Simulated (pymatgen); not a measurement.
# X-ray and neutron powder patterns of SiO₂

SiO₂ in the cubic space group Pm3̄n, a = 10.795 Å (computed by DFT). The two patterns below are simulations from the same structure, for Cu Kα radiation (1.5418 Å) and neutrons of 1.909 Å (without magnetic scattering). The axis Q = 4π sin θ/λ doesn’t depend on the wavelength, so lines of the same planes stand at the same place.

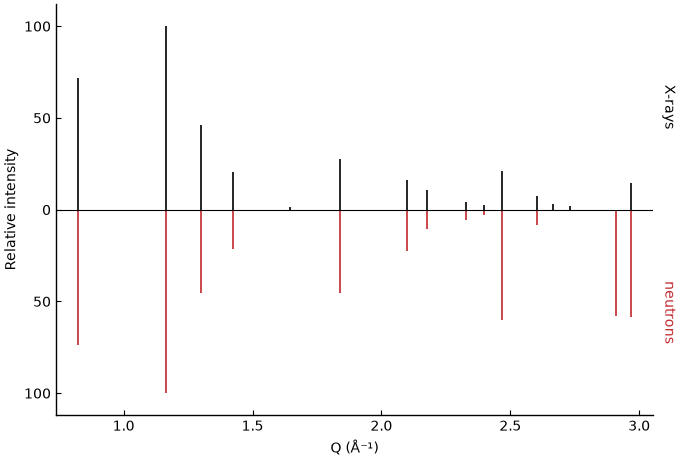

(200), at d = 5.398 Å, is the strongest line with both in the range shown. (431) goes from 15 % with X-rays to 58 % with neutrons. X-rays scatter from electrons, so Si with 14 of them outweighs O with 8, and the atoms' scattering falls off towards high Q. Neutrons scatter from nuclei, without such a fall-off, and with scattering lengths that have nothing to do with the number of electrons: 4.1 fm for Si and 5.8 fm for O. The X-ray pattern was computed with B factors of 1.7 to 2.4 Å², the neutron pattern with the atoms at rest. Both patterns are scaled to their strongest line in the range shown; lines under about 0.5 % are missing. SiO₂ normally takes another structure (P3₁21).

Measured cost of the runs behind these results (pymatgen, SiO2), all on 1 thread of Arm Neoverse N1, shared host:

| run | wall time |
| --- | --- |
| X-ray powder pattern | 4.3 s |
| neutron powder pattern | 6.2 s |
